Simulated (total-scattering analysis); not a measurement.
# Heat capacity and thermal expansion of bcc Cr

432 atoms of bcc Cr were heated step by step at zero pressure. The method: classical molecular dynamics, 2NN MEAM potential (Wang, Kwon, Kim and Lee, npj Comput. Mater. 9, 60 (2023)). Each point is an average over 5.2 ps; the energy holds the mean potential energy and 3/2 kT of motion.

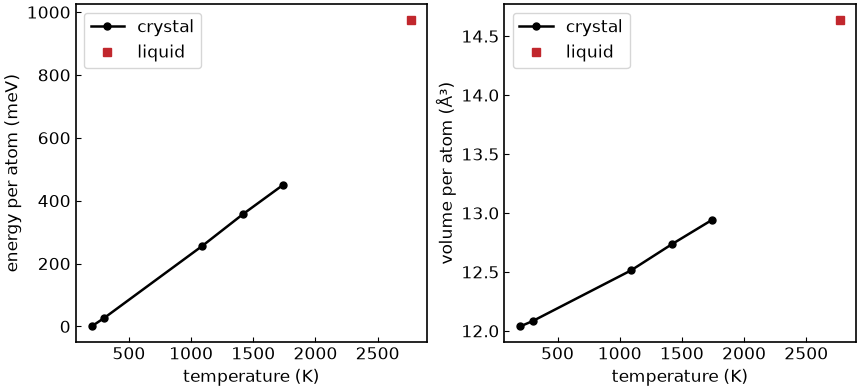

In the crystal the energy rises in a nearly straight line. Up to 1090 K its slope is 3.35 k per atom (k is Boltzmann's constant). Classical mechanics gives 3 k for atoms on harmonic springs, half in motion and half in the springs: the rule of Dulong and Petit. The small difference comes from forces that aren't quite harmonic. Quantum effects, which this run leaves out, would lower it at low temperature. The volume per atom grows with it. A straight line up to 1090 K means a linear expansion coefficient of 15 × 10⁻⁶ per K (a third of the relative slope of the volume). That is this potential's value, not a measured one. The crystal still holds at 1740 K, and the run at 2770 K is liquid. The melting point can't be read off from that: a small perfect crystal without a surface overheats, so it may even lie below 1740 K. Against the crystal's line, carried on to 2770 K, the liquid lies about 229 meV per atom higher and takes 8 % more room.

The run (LAMMPS, dynamics of 29005 steps in all, Cr, 432 atoms) took 2.7 min on 1 thread of Arm Neoverse V1, shared host.
